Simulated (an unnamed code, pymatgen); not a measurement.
# Which functional gets the lattice constants of Cu₃Au right?

Auricupride (Cu₃Au), cubic, space group Pm3̄m (No. 221), with a = 3.740 Å, as measured (Crystal Structures 1973, 89 (1973)). The cell and the atoms were relaxed at zero pressure with three functionals in the unnamed code.

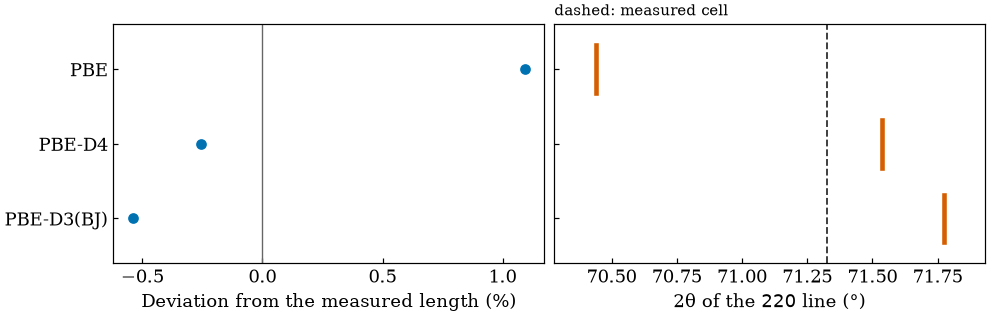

PBE-D4 comes closest to the measured volume (−0.8 %); PBE-D3(BJ) gives the smallest cell (−1.6 %) and PBE the largest (+3.3 %). The dispersion correction in PBE-D3(BJ) makes the cell's volume 4.8 % smaller than with PBE alone. In a powder pattern that matters: with Cu Kα radiation (1.5418 Å) the (220) line stands at 71.33° for the measured cell and between 70.44° and 71.77° for the computed ones, a smaller cell giving the larger angle. The computed cells leave out thermal expansion and zero-point motion, which usually make a real cell slightly larger; the temperature of the measurement isn't recorded.

| functional | a (Å) | volume (%) |
| --- | --- | --- |
| measured | 3.740 |  |
| PBE-D3(BJ) | 3.720 | −1.6 |
| PBE-D4 | 3.730 | −0.8 |
| PBE | 3.781 | +3.3 |

Wall times of the underlying runs (Cu3Au), all on 4 threads of Arm Neoverse V2, shared host:

| program | run | level | atoms | k-mesh | cutoff | wall time |
| --- | --- | --- | --- | --- | --- | --- |
| pymatgen | X-ray powder pattern | – | – | – | – | 2.3 s |
| unnamed code | cell relaxation | PBE, spin-polarised | 4 | 9×9×9 | 420 eV | 16 s |
| unnamed code | cell relaxation | PBE-D3(BJ), spin-polarised | 4 | 9×9×9 | 420 eV | 12 s |
| unnamed code | cell relaxation | PBE-D4, spin-polarised | 4 | 9×9×9 | 420 eV | 8.6 s |
